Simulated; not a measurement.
## Molecular dynamics, with input and output: CH₅Cl₂NSi (part 1 of 2)

- system: CH₅Cl₂NSi, SMILES CN[SiH](Cl)Cl
- method: RKS PBE-d3bjatm/6-31G*

The geometry comes from this level: PBE0-D4/def2-TZVP. Figures and captions count atoms from 1; the log counts them from 0 in places.

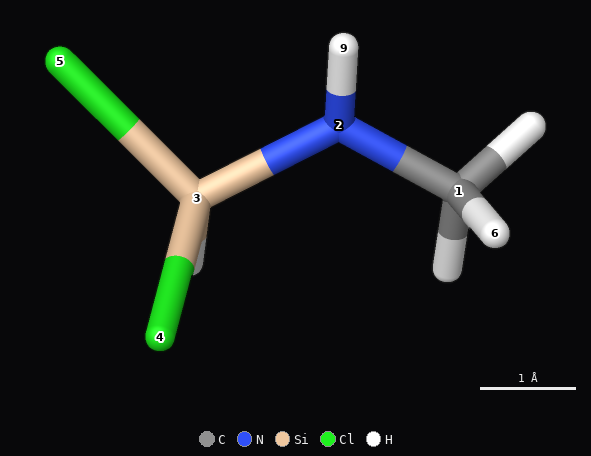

*The structure as given in the input (stick view, seen on its broad side; atoms are numbered from 1 in the order of the input).*

## The input
```yaml
crystal:
  periodic: [false, false, false]
  atoms:
    - {symbol: C, position_ang: [-0.559425, -1.128521, 0.713198]}
    - {symbol: N, position_ang: [-0.117099, 0.247490, 0.591617]}
    - {symbol: Si, position_ang: [0.694039, 0.836043, -0.767949]}
    - {symbol: Cl, position_ang: [-0.434734, 0.847842, -2.489319]}
    - {symbol: Cl, position_ang: [1.242888, 2.760954, -0.367227]}
    - {symbol: H, position_ang: [-1.574280, -1.287826, 0.332424]}
    - {symbol: H, position_ang: [0.110982, -1.780544, 0.147415]}
    - {symbol: H, position_ang: [-0.522423, -1.454428, 1.755631]}
    - {symbol: H, position_ang: [-0.628114, 0.903347, 1.161466]}
    - {symbol: H, position_ang: [1.871366, 0.004442, -1.074455]}
basis:
  gaussian: {orbitals: "6-31G*"}
hamiltonian: {xc: {name: PBE}, dispersion: d3bjatm}
md: {timestep: 0.5 fs, n_steps: 20, ensemble: nvt_nose_hoover, temperature: 500, initial_velocities: maxwell_boltzmann, seed: 860}
```

Run as:
```bash
dft run in.yaml --threads 4 --pin off --events-out ev --progress --plain --max-ram 10444MiB
```

## The program's output
```
Functional definition: PBE
  name "PBE"
  cite "Perdew, Burke & Ernzerhof, Phys. Rev. Lett. 77, 3865 (1996) doi:10.1103/PhysRevLett.77.3865"
  parent pbe
  parameter kappa = 0.804
  parameter beta = 0.06672455060314922
  exchange = pbe_x(kappa = kappa, mu = beta*pi^2/3)
  correlation = pbe_c(beta = beta)
1227 factors; their error is unknown
mean field evaluation 1: about -35507.5894 eV, gradient 6.1e1 eV
mean field evaluation 2: about -35478.9752 eV, gradient 1.2e2 eV
mean field evaluation 4: about -35515.4582 eV, gradient 7.2e0 eV
mean field evaluation 8: about -35515.5014 eV, gradient 2.8e-1 eV
mean field evaluation 16: about -35515.5016 eV, gradient 5.0e-5 eV
mean field -35515.50158121 eV, -1305.1706098380 hartree, gradient 5.0e-5 eV, S^2 0.000000; 0 other end points of the search recorded, 0 dependent functions left out
the calculation of the forces begins
reference -35515.50161259 eV, -1305.1706109912 hartree; 33, 33 occupied and 64, 64 virtual orbitals, 1227 factors
md step     0: t =     0.00 fs  T =   500.0 K  F+E_penalty+E_count = -35515.77140138 eV  E_kin = 0.517040 eV  conserved = -35515.25436139 eV  (27 SCF iters)
these checks for a lower state are left out or cut short: starts, cluster_reference, orbital_swaps, neighbouring_geometries, increment
1227 factors; their error is unknown
mean field -35515.47522478 eV, -1305.1696412570 hartree, gradient 2.3e-5 eV, S^2 0.000000; 0 other end points of the search recorded, 0 dependent functions left out
[... from here on the field's lines of each further geometry are left out, up to the last ...]
md step     1: t =     0.50 fs  T =   475.0 K  F+E_penalty+E_count = -35515.74513667 eV  E_kin = 0.491173 eV  conserved = -35515.25396350 eV  (29 SCF iters)
md step     2: t =     1.00 fs  T =   427.3 K  F+E_penalty+E_count = -35515.69496831 eV  E_kin = 0.441868 eV  conserved = -35515.25310156 eV  (29 SCF iters)
md step     3: t =     1.50 fs  T =   369.5 K  F+E_penalty+E_count = -35515.63417535 eV  E_kin = 0.382060 eV  conserved = -35515.25212070 eV  (29 SCF iters)
md step     4: t =     2.00 fs  T =   315.7 K  F+E_penalty+E_count = -35515.57788972 eV  E_kin = 0.326497 eV  conserved = -35515.25140681 eV  (29 SCF iters)
md step     5: t =     2.50 fs  T =   276.6 K  F+E_penalty+E_count = -35515.53722132 eV  E_kin = 0.286052 eV  conserved = -35515.25119590 eV  (30 SCF iters)
md step     6: t =     3.00 fs  T =   255.5 K  F+E_penalty+E_count = -35515.51561566 eV  E_kin = 0.264188 eV  conserved = -35515.25147161 eV  (30 SCF iters)
md step     7: t =     3.50 fs  T =   248.5 K  F+E_penalty+E_count = -35515.50896546 eV  E_kin = 0.257013 eV  conserved = -35515.25201935 eV  (30 SCF iters)
md step     8: t =     4.00 fs  T =   247.8 K  F+E_penalty+E_count = -35515.50876637 eV  E_kin = 0.256290 eV  conserved = -35515.25257253 eV  (29 SCF iters)
md step     9: t =     4.50 fs  T =   245.0 K  F+E_penalty+E_count = -35515.50620352 eV  E_kin = 0.253399 eV  conserved = -35515.25293558 eV  (29 SCF iters)
md step    10: t =     5.00 fs  T =   234.5 K  F+E_penalty+E_count = -35515.49530462 eV  E_kin = 0.242458 eV  conserved = -35515.25301867 eV  (29 SCF iters)
md step    11: t =     5.50 fs  T =   214.6 K  F+E_penalty+E_count = -35515.47453016 eV  E_kin = 0.221938 eV  conserved = -35515.25280844 eV  (29 SCF iters)
md step    12: t =     6.00 fs  T =   188.6 K  F+E_penalty+E_count = -35515.44711354 eV  E_kin = 0.195036 eV  conserved = -35515.25233914 eV  (29 SCF iters)
md step    13: t =     6.50 fs  T =   163.5 K  F+E_penalty+E_count = -35515.42048902 eV  E_kin = 0.169087 eV  conserved = -35515.25170987 eV  (30 SCF iters)
md step    14: t =     7.00 fs  T =   148.8 K  F+E_penalty+E_count = -35515.40459805 eV  E_kin = 0.153838 eV  conserved = -35515.25111342 eV  (30 SCF iters)
md step    15: t =     7.50 fs  T =   153.1 K  F+E_penalty+E_count = -35515.40876287 eV  E_kin = 0.158363 eV  conserved = -35515.25080279 eV  (30 SCF iters)
md step    16: t =     8.00 fs  T =   181.1 K  F+E_penalty+E_count = -35515.43777107 eV  E_kin = 0.187276 eV  conserved = -35515.25095935 eV  (30 SCF iters)
md step    17: t =     8.50 fs  T =   230.3 K  F+E_penalty+E_count = -35515.48914014 eV  E_kin = 0.238125 eV  conserved = -35515.25156233 eV  (30 SCF iters)
md step    18: t =     9.00 fs  T =   291.8 K  F+E_penalty+E_count = -35515.55343867 eV  E_kin = 0.301703 eV  conserved = -35515.25239363 eV  (28 SCF iters)
md step    19: t =     9.50 fs  T =   353.2 K  F+E_penalty+E_count = -35515.61758206 eV  E_kin = 0.365209 eV  conserved = -35515.25317656 eV  (29 SCF iters)
the calculation of the forces begins
reference -35515.39944110 eV, -1305.1668562582 hartree; 33, 33 occupied and 64, 64 virtual orbitals, 1227 factors
1227 factors; their error is unknown
mean field evaluation 192: about -35515.3994 eV, gradient 7.0e-4 eV
mean field -35515.39940957 eV, -1305.1668550995 hartree, gradient 2.9e-5 eV, S^2 0.000000; 1 other end points of the search recorded, 0 dependent functions left out
the calculation of the forces begins
reference -35515.39944110 eV, -1305.1668562582 hartree; 33, 33 occupied and 64, 64 virtual orbitals, 1227 factors
md step    20: t =    10.00 fs  T =   402.7 K  F+E_penalty+E_count = -35515.66911083 eV  E_kin = 0.416382 eV  conserved = -35515.25370751 eV  (28 SCF iters)
```

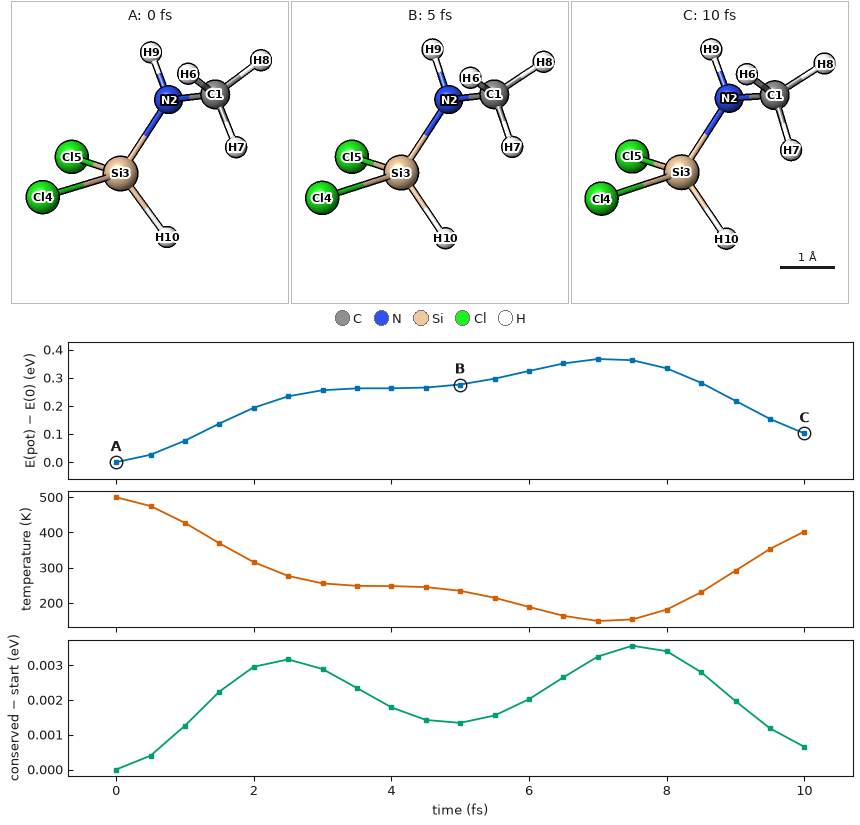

*Frames of the molecular dynamics (ball-and-stick, seen at a tilt) above the curves, on which the letters mark them.*

The trajectory kept here has 21 frames over 10 fs. The temperature starts at 500 K, ranges from 149 to 500 K and averages 233 K over the second half. The potential energy ends 0.102 eV above its first value. The conserved quantity stays within 0.0036 eV. After an unweighted best fit of the last frame on the first, the root-mean-square displacement is 0.07 Å, and H10 has moved furthest (0.14 Å).

```
Total energy: -35515.66914236 eV, -1305.1767675965 hartree
Atom 0 at    -0.518499    -1.091195     0.717357 Å, force    -1.106120    -2.161097    -0.663191 eV/Å
Atom 1 at    -0.106359     0.265349     0.628767 Å, force    -0.181591     0.515269     0.942703 eV/Å
Atom 2 at     0.674390     0.815780    -0.748401 Å, force     0.631957     0.225605    -1.342699 eV/Å
Atom 3 at    -0.436123     0.849841    -2.525823 Å, force    -0.203873     0.079296     0.042927 eV/Å
Atom 4 at     1.244354     2.759486    -0.356426 Å, force     0.148314     0.066412     0.011190 eV/Å
Atom 5 at    -1.567299    -1.265282     0.318651 Å, force     0.537487     0.178420     0.447267 eV/Å
Atom 6 at     0.101564    -1.737778     0.043671 Å, force    -0.003877     0.305755     0.427533 eV/Å
Atom 7 at    -0.463889    -1.531519     1.740700 Å, force     0.086314     0.317919    -0.247954 eV/Å
Atom 8 at    -0.673610     0.895112     1.197833 Å, force     0.133785     0.194747    -0.060006 eV/Å
Atom 9 at     1.768620    -0.122585    -1.184878 Å, force    -0.042397     0.277673     0.442231 eV/Å
Dipole moment:    -0.156295    -0.383295     0.485211 e Å
```

## Trajectory as extended XYZ (Å, eV, eV/Å), 21 frames, from step=0 to step=20
```
10
Properties=species:S:1:pos:R:3:forces:R:3 step=0 time_fs=0.0 energy=-35515.77140 temperature=500.0
C    -0.5594   -1.1285    0.7132   -0.0421  -0.0613   0.0011
N    -0.1171    0.2475    0.5916    0.1308  -0.1991   0.2676
Si    0.6940    0.8360   -0.7679    0.2481  -0.0942  -0.2192
Cl   -0.4347    0.8478   -2.4893   -0.3133  -0.0027  -0.5188
Cl    1.2429    2.7610   -0.3672    0.1710   0.5245   0.1399
H    -1.5743   -1.2878    0.3324   -0.3517  -0.0704  -0.1291
H     0.1110   -1.7805    0.1474    0.2247  -0.2050  -0.1789
H    -0.5224   -1.4544    1.7556    0.0120  -0.1124   0.3585
H    -0.6281    0.9033    1.1615   -0.2968   0.3773   0.3202
H     1.8714    0.0044   -1.0745    0.2172  -0.1567  -0.0413
10
Properties=species:S:1:pos:R:3:forces:R:3 step=1 time_fs=0.5 energy=-35515.74514 temperature=475.0
C    -0.5563   -1.1231    0.7145   -0.0472  -0.0255  -0.1103
N    -0.1155    0.2471    0.5911   -0.2063   0.2159   0.7174
Si    0.6927    0.8348   -0.7662    0.2292   0.0069  -0.3312
Cl   -0.4346    0.8479   -2.4910   -0.3135   0.0050  -0.4902
Cl    1.2429    2.7607   -0.3668    0.1706   0.4982   0.1366
H    -1.5550   -1.2971    0.3312   -0.8038  -0.0065  -0.2377
H     0.0897   -1.7761    0.1447    0.6081  -0.4166  -0.3741
H    -0.5243   -1.4621    1.7415    0.0675  -0.1613   0.7429
H    -0.6390    0.9030    1.1719    0.0185   0.0693  -0.0275
H     1.8608   -0.0001   -1.0836    0.2770  -0.1855  -0.0258
10
Properties=species:S:1:pos:R:3:forces:R:3 step=2 time_fs=1.0 energy=-35515.69497 temperature=427.3
C    -0.5531   -1.1178    0.7158   -0.0563  -0.0228  -0.2041
N    -0.1140    0.2467    0.5907   -0.5233   0.5950   1.1401
Si    0.6914    0.8336   -0.7645    0.2235   0.0992  -0.4458
Cl   -0.4345    0.8480   -2.4926   -0.3134   0.0128  -0.4609
Cl    1.2428    2.7604   -0.3663    0.1698   0.4712   0.1330
H    -1.5376   -1.3063    0.3294   -1.2070   0.0574  -0.3298
H     0.0698   -1.7727    0.1411    0.9499  -0.5986  -0.5461
H    -0.5260   -1.4701    1.7292    0.1189  -0.2040   1.0725
H    -0.6498    0.9029    1.1822    0.3148  -0.2047  -0.3516
H     1.8508   -0.0050   -1.0928    0.3231  -0.2054  -0.0074
10
Properties=species:S:1:pos:R:3:forces:R:3 step=3 time_fs=1.5 energy=-35515.63417 temperature=369.5
C    -0.5500   -1.1124    0.7171   -0.0820  -0.1026  -0.2861
N    -0.1126    0.2465    0.5905   -0.7948   0.9113   1.5063
Si    0.6901    0.8324   -0.7628    0.2327   0.1797  -0.5627
Cl   -0.4344    0.8481   -2.4943   -0.3130   0.0203  -0.4306
Cl    1.2428    2.7602   -0.3658    0.1687   0.4437   0.1292
H    -1.5231   -1.3154    0.3269   -1.5153   0.1270  -0.3880
H     0.0523   -1.7708    0.1362    1.2188  -0.7202  -0.6668
H    -0.5275   -1.4786    1.7195    0.1644  -0.2262   1.3075
H    -0.6599    0.9022    1.1917    0.5668  -0.4181  -0.6238
H     1.8417   -0.0104   -1.1020    0.3536  -0.2149   0.0149
10
Properties=species:S:1:pos:R:3:forces:R:3 step=4 time_fs=2.0 energy=-35515.57789 temperature=315.7
C    -0.5468   -1.1071    0.7183   -0.1371  -0.3087  -0.3649
N    -0.1113    0.2464    0.5905   -1.0059   1.1529   1.7986
Si    0.6888    0.8313   -0.7611    0.2575   0.2460  -0.6815
Cl   -0.4344    0.8481   -2.4960   -0.3121   0.0276  -0.3991
Cl    1.2428    2.7600   -0.3653    0.1672   0.4160   0.1253
H    -1.5122   -1.3242    0.3234   -1.6919   0.2084  -0.3977
H     0.0376   -1.7705    0.1297    1.3917  -0.7564  -0.7122
H    -0.5285   -1.4876    1.7128    0.2029  -0.2143   1.4181
H    -0.6686    0.9005    1.1997    0.7602  -0.5585  -0.8281
H     1.8334   -0.0164   -1.1111    0.3675  -0.2129   0.0415
10
Properties=species:S:1:pos:R:3:forces:R:3 step=5 time_fs=2.5 energy=-35515.53722 temperature=276.6
C    -0.5438   -1.1018    0.7195   -0.2304  -0.6644  -0.4485
N    -0.1101    0.2465    0.5909   -1.1490   1.3164   2.0085
Si    0.6875    0.8301   -0.7595    0.2971   0.2964  -0.8011
Cl   -0.4343    0.8482   -2.4978   -0.3106   0.0345  -0.3665
Cl    1.2429    2.7598   -0.3648    0.1653   0.3884   0.1213
H    -1.5054   -1.3325    0.3189   -1.7191   0.3053  -0.3517
H     0.0263   -1.7721    0.1215    1.4600  -0.6953  -0.6700
H    -0.5291   -1.4972    1.7096    0.2342  -0.1596   1.3921
H    -0.6755    0.8976    1.2057    0.8876  -0.6225  -0.9567
H     1.8260   -0.0229   -1.1202    0.3649  -0.1992   0.0726
```

The run behind this (10 atoms in its input) took 18 s of wall time on 4 threads of Intel Xeon Platinum 8488C. The host was shared, so the time is rough. The program was a development build.
